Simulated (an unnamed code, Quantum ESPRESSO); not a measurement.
# Lattice dynamics of KI (Pm-3m) in two programs

Aim: the phonon dispersion of KI (Pm-3m), checked by a second program.

Calculated with Quantum ESPRESSO 7.5; DFT LDA, scalar-relativistic, plane waves, JTH PAW pseudopotentials.

## (1) Starting point

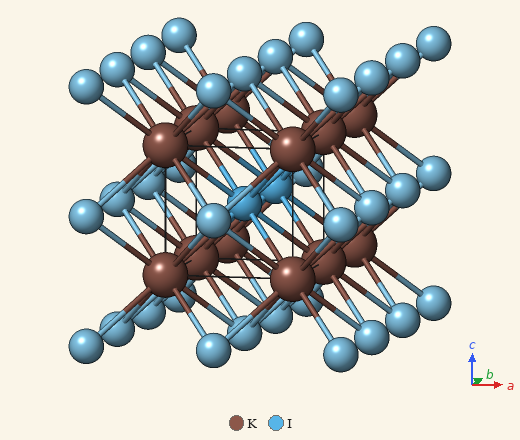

Start, viewed slightly off an axis; potassium brown, iodine blue. 1×2×1 cells are drawn. Some periodic images of atoms are drawn too.

## (2) A first look

Before anything dear is run, a loose run with smearing shows whether this is a metal and how far the cell is from rest.

probe.in

```
&CONTROL
  calculation = 'scf'
  prefix      = 'x'
  outdir      = './tmp'
  pseudo_dir  = './pseudo'
  tprnfor     = .true.
  tstress     = .true.
  verbosity   = 'high'
/
&SYSTEM
  ibrav       = 0
  nat         = 2
  ntyp        = 2
  ecutwfc     = 40.0
  ecutrho     = 200.0
  occupations = 'smearing'
  smearing    = 'gaussian'
  degauss     = 0.01
/
&ELECTRONS
  conv_thr         = 1.0d-07
  mixing_beta      = 0.7
  electron_maxstep = 100
/
ATOMIC_SPECIES
 K      39.0983  K.upf
 I     126.9045  I.upf
CELL_PARAMETERS angstrom
     4.291196660    0.000000000    0.000000000
     0.000000000    4.291196660    0.000000000
     0.000000000    0.000000000    4.291196660
ATOMIC_POSITIONS crystal
 K      0.000000000   0.000000000   0.000000000
 I      0.500000000   0.500000000   0.500000000
K_POINTS automatic
 4 4 4 0 0 0
```

The run is started by

```bash
$ OMP_NUM_THREADS=1 mpirun -n 4 pw.x -nk 4 -in probe.in > probe.out
```

Log:

```text
[banners, grids, parts of the stress and lines that vanish by symmetry left out]
Program PWSCF v.7.5
     file K.upf: wavefunction(s)  3S 4S 3P 4P 0D renormalized
     file I.upf: wavefunction(s)  0S 0P renormalized
[...]
kinetic-energy cutoff     =      40.0000  Ry
     charge density cutoff     =     200.0000  Ry
     scf convergence threshold =      1.0E-07
[...]
Exchange-correlation= SLA PW NOGX NOGC
                           (   1   4   0   0   0   0   0)
[...]
48 Sym. Ops., with inversion, found
[...]
(     0          1          0      )
                  (     0          0          1      )
[...]
(  0.0000000  1.0000000  0.0000000 )
                  (  0.0000000  0.0000000  1.0000000 )
[...]
(     0         -1          0      )
                  (     0          0          1      )
[...]
(  0.0000000 -1.0000000  0.0000000 )
[...]
(     0          0          1      )
                  (     1          0          0      )
[...]
( -1.0000000  0.0000000  0.0000000 )
                  (  0.0000000  1.0000000  0.0000000 )
[...]
number of k points=    10  Gaussian smearing, width (Ry)=  0.0100
[...]
End of self-consistent calculation
[...]
the Fermi energy is     3.7584 ev
!    total energy              =    -477.34115283 Ry
[...]
convergence has been achieved in   7 iterations
[...]
atom    1 type  1   force =     0.00000000    0.00000000    0.00000000
     atom    2 type  2   force =     0.00000000    0.00000000    0.00000000
[...]
Total force =     0.000000     Total SCF correction =     0.000000
[...]
total   stress  (Ry/bohr**3)                   (kbar)     P=      -16.14
[...]
XML data file, charge density, pseudopotentials, collected wavefunctions

   JOB DONE.
```

Wall time 2.3 s (4 MPI ranks of Arm Neoverse V2, shared host).

This step gave:

```yaml
volume_per_atom: 39.51 Å³
pressure: -1.614 GPa
gap_on_the_k_mesh: 2.975 eV
```

A gap of 3.0 eV opens on this mesh, so the crystal is taken as an insulator; the start stands at -1.6 GPa.

## (3) Relaxing the cell and atoms

Frequencies change by per cents with a per cent of volume, so the structure is first brought to rest at this level of theory.

relax.in

```
&CONTROL
  calculation   = 'vc-relax'
  prefix        = 'x'
  outdir        = './tmp'
  pseudo_dir    = './pseudo'
  tprnfor       = .true.
  tstress       = .true.
  forc_conv_thr = 2.0d-05
  etot_conv_thr = 1.0d-07
  nstep         = 40
/
&SYSTEM
  ibrav       = 0
  nat         = 2
  ntyp        = 2
  ecutwfc     = 40.0
  ecutrho     = 200.0
  occupations = 'fixed'
  nbnd        = 10
/
&ELECTRONS
  conv_thr         = 1.0d-11
  mixing_beta      = 0.7
  electron_maxstep = 100
/
&IONS
/
&CELL
  press_conv_thr = 0.1
/
ATOMIC_SPECIES
 K      39.0983  K.upf
 I     126.9045  I.upf
CELL_PARAMETERS angstrom
     4.291196660    0.000000000    0.000000000
     0.000000000    4.291196660    0.000000000
     0.000000000    0.000000000    4.291196660
ATOMIC_POSITIONS crystal
 K      0.000000000   0.000000000   0.000000000
 I      0.500000000   0.500000000   0.500000000
K_POINTS automatic
 6 6 6 0 0 0
```

The run is started by

```bash
$ OMP_NUM_THREADS=1 mpirun -n 4 pw.x -nk 4 -in relax.in > relax.out
```

Log:

```text
[banners, grids, parts of the stress and lines that vanish by symmetry left out]
[banner, memory and clock lines left out]
Program PWSCF v.7.5

[...]
kinetic-energy cutoff     =      40.0000  Ry
     charge density cutoff     =     200.0000  Ry
     scf convergence threshold =      1.0E-11
[...]
energy convergence thresh.=      1.0E-07
     force convergence thresh. =      2.0E-05
     press convergence thresh. =      1.0E-01
     Exchange-correlation= SLA PW NOGX NOGC
                           (   1   4   0   0   0   0   0)
[...]
48 Sym. Ops., with inversion, found
[...]
number of k points=    20
[...]
End of self-consistent calculation
[...]
highest occupied, lowest unoccupied level (ev):     2.5859    5.5684
!    total energy              =    -477.34189314 Ry
[...]
convergence has been achieved in  14 iterations
[...]
atom    1 type  1   force =     0.00000000    0.00000000    0.00000000
     atom    2 type  2   force =     0.00000000    0.00000000    0.00000000
     Total force =     0.000000     Total SCF correction =     0.000000
[...]
total   stress  (Ry/bohr**3)                   (kbar)     P=      -16.84
[...]
number of bfgs steps    =   0
[...]
CELL_PARAMETERS (angstrom)
[...]
ATOMIC_POSITIONS (crystal)
K                0.0000000000        0.0000000000        0.0000000000
I                0.5000000000        0.5000000000        0.5000000000
[...]
New effective cutoffs (rho, wfc):  201.07   40.22
[...]
End of self-consistent calculation
[...]
highest occupied, lowest unoccupied level (ev):     2.6595    5.6629
!    total energy              =    -477.34240256 Ry
[...]
convergence has been achieved in  12 iterations
[...]
atom    1 type  1   force =     0.00000000    0.00000000    0.00000000
     atom    2 type  2   force =     0.00000000    0.00000000    0.00000000
     Total force =     0.000000     Total SCF correction =     0.000000
[...]
total   stress  (Ry/bohr**3)                   (kbar)     P=      -15.97
[...]
number of bfgs steps    =   1
[...]
WARNING: bfgs curvature condition failed, Theta= 0.849
[...]
CELL_PARAMETERS (angstrom)
[...]
ATOMIC_POSITIONS (crystal)
K                0.0000000000        0.0000000000        0.0000000000
I                0.5000000000        0.5000000000        0.5000000000
[...]
New effective cutoffs (rho, wfc):  202.81   40.57
[...]
End of self-consistent calculation
[...]
highest occupied, lowest unoccupied level (ev):     2.7717    5.8074
!    total energy              =    -477.34310871 Ry
[...]
convergence has been achieved in  30 iterations
[...]
atom    1 type  1   force =     0.00000000    0.00000000    0.00000000
     atom    2 type  2   force =     0.00000000    0.00000000    0.00000000
     Total force =     0.000000     Total SCF correction =     0.000000
[...]
total   stress  (Ry/bohr**3)                   (kbar)     P=      -14.56
[...]
number of bfgs steps    =   2
[...]
CELL_PARAMETERS (angstrom)
[...]
ATOMIC_POSITIONS (crystal)
[...]
New effective cutoffs (rho, wfc):  205.47   41.10
[...]
End of self-consistent calculation
[...]
atom    1 type  1   force =     0.00000000    0.00000000    0.00000000
     atom    2 type  2   force =     0.00000000    0.00000000    0.00000000
     Total force =     0.000000     Total SCF correction =     0.000000
[...]
total   stress  (Ry/bohr**3)                   (kbar)     P=       -8.18
[...]
number of bfgs steps    =   4
[...]
CELL_PARAMETERS (angstrom)
[...]
ATOMIC_POSITIONS (crystal)
[...]
New effective cutoffs (rho, wfc):  215.91   43.19
[...]
highest occupied, lowest unoccupied level (ev):     3.6429    6.9415
!    total energy              =    -477.34575156 Ry
[...]
convergence has been achieved in  25 iterations
[...]
atom    1 type  1   force =     0.00000000    0.00000000    0.00000000
     atom    2 type  2   force =     0.00000000    0.00000000    0.00000000
     Total force =     0.000000     Total SCF correction =     0.000000
[...]
total   stress  (Ry/bohr**3)                   (kbar)     P=       -0.69
[...]
number of bfgs steps    =   5
[...]
CELL_PARAMETERS (angstrom)
[...]
ATOMIC_POSITIONS (crystal)
[...]
New effective cutoffs (rho, wfc):  216.49   43.31
[...]
highest occupied, lowest unoccupied level (ev):     3.6825    6.9936
!    total energy              =    -477.34575557 Ry
[...]
convergence has been achieved in  15 iterations
[...]
atom    1 type  1   force =     0.00000000    0.00000000    0.00000000
     atom    2 type  2   force =     0.00000000    0.00000000    0.00000000
     Total force =     0.000000     Total SCF correction =     0.000000
[...]
total   stress  (Ry/bohr**3)                   (kbar)     P=        0.07
[...]
number of bfgs steps    =   6
[...]
CELL_PARAMETERS (angstrom)
[...]
ATOMIC_POSITIONS (crystal)
[...]
New effective cutoffs (rho, wfc):  216.44   43.29
[...]
End of self-consistent calculation
[...]
highest occupied, lowest unoccupied level (ev):     3.6788    6.9887
!    total energy              =    -477.34575562 Ry
[...]
convergence has been achieved in  11 iterations
[...]
atom    1 type  1   force =     0.00000000    0.00000000    0.00000000
     atom    2 type  2   force =     0.00000000    0.00000000    0.00000000
     Total force =     0.000000     Total SCF correction =     0.000000
[...]
total   stress  (Ry/bohr**3)                   (kbar)     P=       -0.00
[...]
bfgs converged in   8 scf cycles and   7 bfgs steps
[...]
End of BFGS Geometry Optimization
     Final enthalpy           =    -477.3457556164 Ry
     File ./tmp/x.bfgs deleted, as requested
[...]
CELL_PARAMETERS (angstrom)
[...]
ATOMIC_POSITIONS (crystal)
K                0.0000000000        0.0000000000        0.0000000000
I                0.5000000000        0.5000000000        0.5000000000
[...]
Final scf calculation at the relaxed structure.
[...]
kinetic-energy cutoff     =      40.0000  Ry
     charge density cutoff     =     200.0000  Ry
     scf convergence threshold =      1.0E-13
[...]
press convergence thresh. =      1.0E-01
     Exchange-correlation= SLA PW NOGX NOGC
                           (   1   4   0   0   0   0   0)
[...]
48 Sym. Ops., with inversion, found
[...]
number of k points=    20
[...]
c_bands:  1 eigenvalues not converged
     c_bands:  1 eigenvalues not converged
[...]
End of self-consistent calculation
[...]
highest occupied, lowest unoccupied level (ev):     3.6788    6.9887
!    total energy              =    -477.34570900 Ry
[...]
convergence has been achieved in  14 iterations
[...]
atom    1 type  1   force =     0.00000000    0.00000000    0.00000000
     atom    2 type  2   force =     0.00000000    0.00000000    0.00000000
     Total force =     0.000000     Total SCF correction =     0.000000
[...]
total   stress  (Ry/bohr**3)                   (kbar)     P=        0.06
[...]
XML data file, charge density, pseudopotentials, collected wavefunctions
```

The job ended after 31 s (4 MPI ranks).

The steps of the relaxation:

```tsv
step	energy less that of the first step (eV)	largest force (eV/Å)	pressure (GPa)	volume (Å³)
1	0.0000	0.0000	-1.68	79.02
2	-0.0069	0.0000	-1.60	78.34
3	-0.0165	0.0000	-1.46	77.34
4	-0.0291	0.0000	-1.22	75.84
5	-0.0432	0.0000	-0.82	73.63
6	-0.0525	0.0000	-0.07	70.40
7	-0.0526	0.0000	0.01	70.12
8	-0.0526	0.0000	0.00	70.15
9	-0.0519	0.0000	0.01	70.15
```

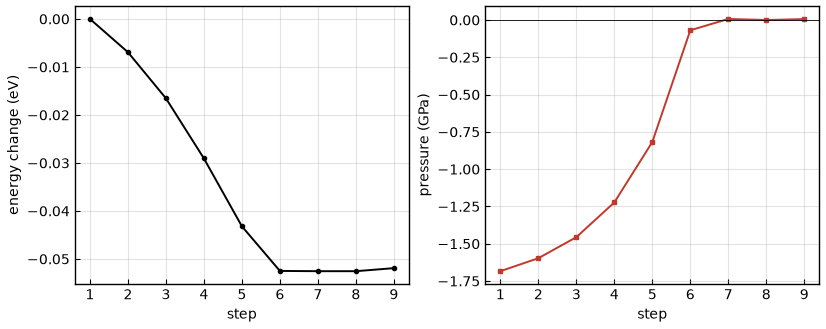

Energy and pressure along the relaxation.

```tsv
conventional cell, symmetrised	before	after	change
a (Å)	4.291	4.124	-3.9 %
b (Å)	4.291	4.124	-3.9 %
c (Å)	4.291	4.124	-3.9 %
volume (Å³/atom)	39.51	35.07	-11.2 %
```

Final coordinates:

```xyz
2
Lattice="4.1242 0.0000 0.0000 0.0000 4.1242 0.0000 0.0000 0.0000 4.1242" Properties=species:S:1:pos:R:3 pbc="T T T"
K     0.0000    0.0000    0.0000
I     2.0621    2.0621    2.0621
```

The last row of the table of steps is pw.x's closing run on a basis chosen anew for the final cell, so its energy can jump.

This step gave:

```yaml
volume_per_atom: 35.07 Å³
pressure: 0.006000 GPa
gap_on_the_k_mesh: 3.310 eV
```

The volume changes by -11.2 % from the cell with which this run began.

## (4) Self-consistent run for the response

Perturbation theory inherits every error of the wavefunctions, so the threshold is set near the limit of the arithmetic. With a gap, occupations are fixed, which also allows the response to an electric field.

scf.in

```
&CONTROL
  calculation = 'scf'
  prefix      = 'x'
  outdir      = './tmp'
  pseudo_dir  = './pseudo'
  tprnfor     = .true.
  tstress     = .true.
/
&SYSTEM
  ibrav       = 0
  nat         = 2
  ntyp        = 2
  ecutwfc     = 40.0
  ecutrho     = 200.0
  occupations = 'fixed'
  nbnd        = 10
/
&ELECTRONS
  conv_thr         = 1.0d-12
  mixing_beta      = 0.7
  electron_maxstep = 100
/
ATOMIC_SPECIES
 K      39.0983  K.upf
 I     126.9045  I.upf
CELL_PARAMETERS angstrom
     4.124186147    0.000000000    0.000000000
     0.000000000    4.124186147    0.000000000
     0.000000000    0.000000000    4.124186147
ATOMIC_POSITIONS crystal
 K      0.000000000   0.000000000   0.000000000
 I      0.500000000   0.500000000   0.500000000
K_POINTS automatic
 6 6 6 0 0 0
```

The run is started by

```bash
$ OMP_NUM_THREADS=1 mpirun -n 4 pw.x -nk 4 -in scf.in > scf.out
```

Log:

```text
[banners, grids, parts of the stress and lines that vanish by symmetry left out]
[banner, memory and clock lines left out]
Program PWSCF v.7.5

[...]
kinetic-energy cutoff     =      40.0000  Ry
     charge density cutoff     =     200.0000  Ry
     scf convergence threshold =      1.0E-12
[...]
Exchange-correlation= SLA PW NOGX NOGC
                           (   1   4   0   0   0   0   0)
[...]
48 Sym. Ops., with inversion, found
[...]
number of k points=    20
[...]
End of self-consistent calculation
[...]
highest occupied, lowest unoccupied level (ev):     3.6788    6.9887
!    total energy              =    -477.34570900 Ry
[...]
convergence has been achieved in  23 iterations
[...]
atom    1 type  1   force =     0.00000000    0.00000000    0.00000000
     atom    2 type  2   force =     0.00000000    0.00000000    0.00000000
     Total force =     0.000000     Total SCF correction =     0.000000
[...]
total   stress  (Ry/bohr**3)                   (kbar)     P=        0.06
[...]
XML data file, charge density, pseudopotentials, collected wavefunctions
```

Wall time 3.6 s (4 MPI ranks).

The cell stands at 0.0060 GPa, close enough for phonons.

(Part 1 of 4 ends here.)

[Host names and launcher messages were left out of these logs when they were recorded.]

[Logs are printed without paths, hosts, clocks, repeated set-up lines and the standing remarks that a program may print on its own settings, such as how far it seeks lower states.]

[Hosts, paths, dates, database ids (printed as entryN), source tags and the programs' standing remarks are cut or masked in the printed files.]
